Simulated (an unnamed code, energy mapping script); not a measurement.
# EuGe3Pt: J from the energies of magnetic orders, part 3 of 3

How strongly do the moments of EuGe3Pt couple under PBE+U (3.96 eV)? The plan is to run several orders and fit a Heisenberg model.

PBE with U = 3.96 eV on Eu f, ortho-atomic projectors; plane waves, U on orthogonalised atomic orbitals unless named otherwise, collinear spin, no spin–orbit coupling.

So far. Step 8 (Run 6 (compensated +−; cell C, 10 atoms)): The run ends antiferromagnetic, 3.78 meV a magnetic atom below the parallel order of its cell (energies taken at zero occupation width, not the printed F). Step 9 (Order 7: parallel, cell D of 15 atoms): The run ends ferromagnetic. For each magnetic atom its energy differs from the parallel run of the first cell by 3.16 meV, an error that one common reference would have brought in.

## (10) Order 8: uncompensated ++−, cell D of 15 atoms

This order reverses 2.67 of the 4 neighbours at 4.46 Å, 4 of the 8 neighbours at 5.94 Å and 1.33 of the 4 neighbours at 6.31 Å, counted for an average magnetic atom.

The input, input.yaml:

```yaml
crystal:
  lattice:
    - [-2.23165, 2.23165, 5.03125]
    - [4.4633, 4.4633, 0.0]
    - [-6.69495, 2.23165, -5.03125]
  atoms:
    - { symbol: Eu, position: [0.0, 0.0, 0.0], spin: 7.0 }
    - { symbol: Eu, position: [0.666666667, 0.333333333, 0.666666667], spin: 7.0 }
    - { symbol: Eu, position: [0.333333333, 0.666666667, 0.333333333], spin: -7.0 }
    - { symbol: Ge, position: [0.539333333, 0.865166667, 0.730333333] }
    - { symbol: Ge, position: [0.206, 0.1985, 0.397] }
    - { symbol: Ge, position: [0.872666667, 0.531833333, 0.063666667] }
    - { symbol: Ge, position: [0.509173333, 0.247706667, 0.995413333] }
    - { symbol: Ge, position: [0.17584, 0.58104, 0.66208] }
    - { symbol: Ge, position: [0.842506667, 0.914373333, 0.328746667] }
    - { symbol: Ge, position: [0.17584, 0.08104, 0.66208] }
    - { symbol: Ge, position: [0.842506667, 0.414373333, 0.328746667] }
    - { symbol: Ge, position: [0.509173333, 0.747706667, 0.995413333] }
    - { symbol: Pt, position: [0.863346667, 0.784163333, 0.568326667] }
    - { symbol: Pt, position: [0.530013333, 0.117496667, 0.234993333] }
    - { symbol: Pt, position: [0.19668, 0.45083, 0.90166] }
magnetization:
  spin_polarized: true
kpoints:
  mp_grid: { grid: [5, 5, 5] }
hamiltonian:
  xc: pbe
  hubbard:
    sites:
      - { species: Eu, l: f, u_eff: 3.96 }
      - { site: 0, l: f, u_eff: 3.96, starting_ns: [{ spin: up, occupation_matrix: eu1_major }, { spin: down, occupation_matrix: eu1_minor }] }
      - { site: 1, l: f, u_eff: 3.96, starting_ns: [{ spin: up, occupation_matrix: eu1_major }, { spin: down, occupation_matrix: eu1_minor }] }
      - { site: 2, l: f, u_eff: 3.96, starting_ns: [{ spin: up, occupation_matrix: eu1_minor }, { spin: down, occupation_matrix: eu1_major }] }
    projectors: ortho-atomic
    occupation_matrices:
      eu1_major:
        matrix:
          - [0.988, 0.0, 0.0, 0.0, 0.0, 0.0, 0.0]
          - [0.0, 0.989, 0.0, 0.0, 0.0, -0.004, 0.0]
          - [0.0, 0.0, 0.989, 0.0, 0.0, 0.0, 0.004]
          - [0.0, 0.0, 0.0, 0.99, 0.0, 0.0, 0.0]
          - [0.0, 0.0, 0.0, 0.0, 0.98, 0.0, 0.0]
          - [0.0, -0.004, 0.0, 0.0, 0.0, 0.988, 0.0]
          - [0.0, 0.0, 0.004, 0.0, 0.0, 0.0, 0.988]
      eu1_minor:
        matrix:
          - [0.002, 0.0, 0.0, 0.0, 0.0, 0.0, 0.0]
          - [0.0, 0.001, 0.0, 0.0, 0.0, 0.0, 0.0]
          - [0.0, 0.0, 0.001, 0.0, 0.0, 0.0, 0.0]
          - [0.0, 0.0, 0.0, 0.003, 0.0, 0.0, 0.0]
          - [0.0, 0.0, 0.0, 0.0, 0.002, 0.0, 0.0]
          - [0.0, 0.0, 0.0, 0.0, 0.0, 0.002, 0.0]
          - [0.0, 0.0, 0.0, 0.0, 0.0, 0.0, 0.002]
scf:
  occupations: { method: fermi_dirac, width: 0.1 }
output:
  eigenvalues: true
```

Launch:

```sh
dft run input.yaml --threads 4 --pin off --max-ram 8192MiB --backend cpu --events-out ev --progress --plain --runs-dir out
```

Numbers of over 12 decimals in the logs are rounded to 6 here.

The log of the run:

```text
[...]
Crystal: 15 atoms, lattice volume = 300.683 Å³
Basis set: ecut = 420 eV, 5909 PW (Γ)
Bands: 152, of which v1, the nominal top of the filled ones, is band 116 counted from 1 (115 counted from 0)
Symmetry: 2 space group operations
[...]
k-points: 39 of 125 (time reversal used)
[...]
Starting moments: Σ|m| = 21 μB on 3 of 15 sites
[...]
k-point 1 ↑: bands = [... 112 lower, 12.6551, 12.6606, 12.6991, 12.7240, 12.7424, 13.2325, 13.7667, 13.8197, ... 32 higher]
  k-point 2 ↑: bands = [... 112 lower, 12.6630, 12.7012, 12.7118, 12.7486, 12.8533, 13.3398, 13.4058, 13.4367, ... 32 higher]
  k-point 38 ↓: bands = [... 112 lower, 14.1028, 14.3648, 14.9089, 15.0124, 15.4439, 15.4956, 15.9331, 16.1324, ... 32 higher]
Occupation matrices written to <dir>
[key lines of the parts left out:]
SCF converged after 15 iterations
Magnetization: 6.9450 μB (118.9725 up, 112.0275 down)
Free energy (F): -102532.365714 eV
Fermi energy:    13.765480 eV
```

It took 3.9 min on 4 threads of Arm Neoverse V1, shared host; peak memory 3.4 GiB; 15 min of CPU time.

The run ends ferrimagnetic, 1.09 meV a magnetic atom below the parallel order of its cell (energies taken at zero occupation width, not the printed F).

## (11) From energies to couplings

Each energy difference is a sum of couplings weighted by the pairs that the order reverses. A few near shells are fitted to the differences by least squares. Energies are those extrapolated to zero occupation width, not the free energies F.

The orders that converged (zero: parallel moments in the same cell):

| order | atoms | energy (meV a magnetic atom) | moments (μB) | moments kept as typed | opposed neighbours at 4.46, 5.94, 6.31 Å |
| --- | --- | --- | --- | --- | --- |
| parallel in cell A | 10 | 0.00 | 6.89 | yes | 0, 0, 0 |
| compensated +− in cell A | 10 | -0.17 | 6.89 | yes | 4, 4, 0 |
| parallel in cell B | 10 | 0.00 | 6.89 | yes | 0, 0, 0 |
| compensated +− in cell B | 10 | -1.87 | 6.90 | yes | 2, 4, 4 |
| parallel in cell C | 10 | 0.00 | 6.89 | yes | 0, 0, 0 |
| compensated +− in cell C | 10 | -3.78 | 6.90 | yes | 0, 8, 0 |
| parallel in cell D | 15 | 0.00 | 6.89 | yes | 0, 0, 0 |
| uncompensated ++− in cell D | 15 | -1.09 | 6.89 | yes | 2.67, 4, 1.33 |

The Heisenberg fit (each pair counts twice, positive J is ferromagnetic):

| pair | distance (Å) | neighbours | J (meV) |
| --- | --- | --- | --- |
| Eu–Eu | 4.46 | 4 | 0.212 |
| Eu–Eu | 5.94 | 8 | -0.236 |
| Eu–Eu | 6.31 | 4 | -0.105 |

Adding the shell at 8.67 Å gives 0.21, -0.26, -0.10 and 0.012 meV and a mean-field temperature of 18.0 K, an exact solve that tests nothing.

Limits of this fit: the parallel runs differ by 24 meV between cells, so mesh or basis is not converged.

In mean field these couplings order at 17.9 K, at q = (1.00, 1.00, 1.00) in fractions of the conventional cell's reciprocal vectors, and give a Curie–Weiss temperature of -11.3 K.

## (12) Finite temperature

Mean field ignores fluctuations and overstates the ordering temperature, so the model is also sampled. The heat capacity peaks where order sets in.

Classical unit spins with these couplings on 10×10×4 copies of a cell that holds the lowest order (800 spins), heat-bath sweeps, cooled from random directions, 1205 sweeps to settle and 3616 measured at each temperature, averaged over 4 runs.

| T (K) | order along the lowest pattern | net moment | heat capacity (k_B a spin) |
| --- | --- | --- | --- |
| 2.15 | 0.94 | 0.01 | 1.05 |
| 3.68 | 0.90 | 0.01 | 1.08 |
| 5.98 | 0.82 | 0.01 | 1.18 |
| 7.51 | 0.77 | 0.01 | 1.30 |
| 9.04 | 0.70 | 0.02 | 1.37 |
| 11.3 | 0.56 | 0.02 | 1.83 |
| 12.9 | 0.39 | 0.02 | 2.23 |
| 14.4 | 0.18 | 0.02 | 1.23 |
| 15.9 | 0.11 | 0.02 | 0.66 |
| 18.2 | 0.08 | 0.02 | 0.38 |
| 19.7 | 0.07 | 0.02 | 0.29 |

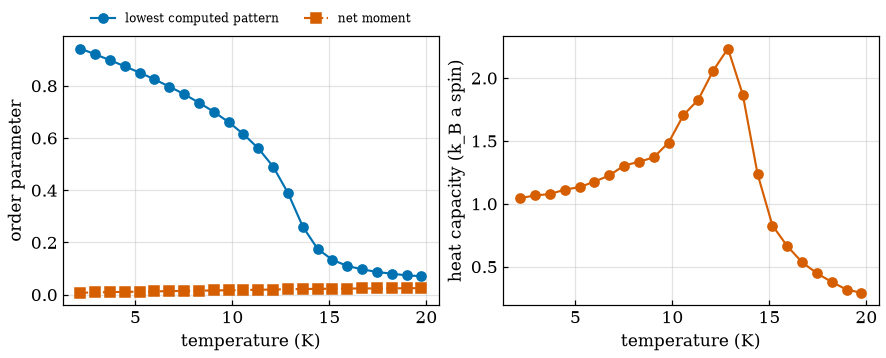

Order parameter and heat capacity against temperature.

The smoothed heat capacity peaks at 12.6 K.

## (13) Comparison

The first set of orders, under PBE+U (1.98 eV), took 84 min of CPU time summed over its finished orders (seed run apart), these 68 min.

| quantity | this set | first set |
| --- | --- | --- |
| J at 4.46 Å, meV | 0.212 | 0.338 |
| J at 5.94 Å, meV | -0.236 | -0.313 |
| J at 6.31 Å, meV | -0.105 | -0.182 |
| ordering temperature, mean field, K | 17.9 | 24.2 |
| heat-capacity peak, Monte Carlo, K | 12.6 | 16.5 |

The coupling that led in the first set goes from 0.338 to 0.212 meV.

## (14) Results

```
lowest order tried                    : compensated +− in cell C
largest fitted value, Eu–Eu at 5.94 Å : -0.236 meV
ordering temperature, mean field      : 17.9 K
heat-capacity peak, Monte Carlo       : 12.6 K
```

Of the orders tried, EuGe3Pt prefers the order “compensated +− in cell C” under PBE+U (3.96 eV), with 0 of 4 neighbours at 4.46 Å, 8 of 8 neighbours at 5.94 Å and 0 of 4 neighbours at 6.31 Å opposed, and the heat capacity of the fitted model peaks near 13 K (Monte Carlo, classical spins). The coupling at 5.94 Å is 0.76 times that of the first set, at 0.81 times the CPU time. The largest fitted coupling is the Eu–Eu pair at 5.94 Å, antiferromagnetic at -0.24 meV. It also takes up the part of reversed shells that are not fitted, so neither its size nor its rank as a single path is established. The orders also reverse pairs at 8.67 and 8.93 Å, which are not fitted, so the fitted values hold their part too. With 4 differences for 3 couplings the fit misses by 0.047 meV at most, a small part of the spread. In the fitted orders moments change by up to 0.13 % against the parallel run of the same cell, so their size stays put. Every order is gapless on its mesh at this level. In a metal exchange reaches farther, and a short model of fixed moments is less apt. The fit is in doubt: the parallel runs differ by 24 meV between cells, so mesh or basis is not converged. The couplings are then rough, the small ones most of all. Monte Carlo puts the peak at 0.70 of the mean-field temperature, since mean field leaves out fluctuations. In tests on simple cubic and body-centred models such peaks lay 5 to 6 % under the bulk value.

[Logs and program files are shortened in this print: banners, set-up blocks, solver, clock and traceback lines can be left out without a mark of their own.]

[Logs are printed without paths, hosts, clocks, repeated set-up lines and the standing remarks that a program may print on its own settings, such as how far it seeks lower states.]

[Hosts, paths, dates, database ids (printed as entryN), source tags and the programs' standing remarks are cut or masked in the printed files.]

[Where a cell is said to come from a database of computed structures, the database is the Materials Project.]
